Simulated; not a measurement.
# GdCo₂Ge₂: which moments are parallel?

GdCo₂Ge₂ (space group I4/mmm, No. 139). Collinear spins, PBE+U. Red arrows stand for moments up, blue ones for moments down; the arrows' direction in space is only a way to draw them. Other atoms are drawn small. Thin lines mark a cell that repeats in the calculation.

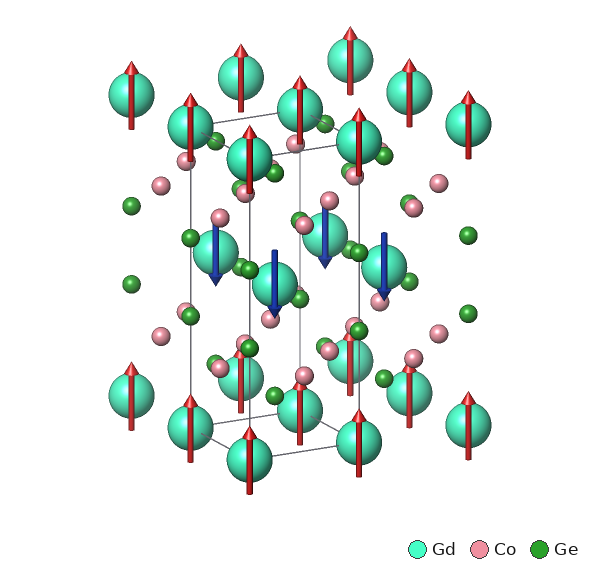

The Gd atoms carry 7.12 μB each, as the program attributes them to the atoms. Counted once each, as many moments point up as down, so the order is antiferromagnetic; the picture shows some atoms more than once. Seen from any one Gd atom, all four Gd at 3.99 Å are parallel; all four Gd at 5.64 Å are parallel; all eight Gd at 5.78 Å are antiparallel. One run doesn't tell whether another order has a lower energy.

Measured cost: 86 s on 4 threads of Intel Xeon Platinum 8488C (Sapphire Rapids), shared host (SCF, PBE+U, spin-polarised, GdCo2Ge2, 10 atoms, k-mesh 6×12×12, cutoff 420 eV).
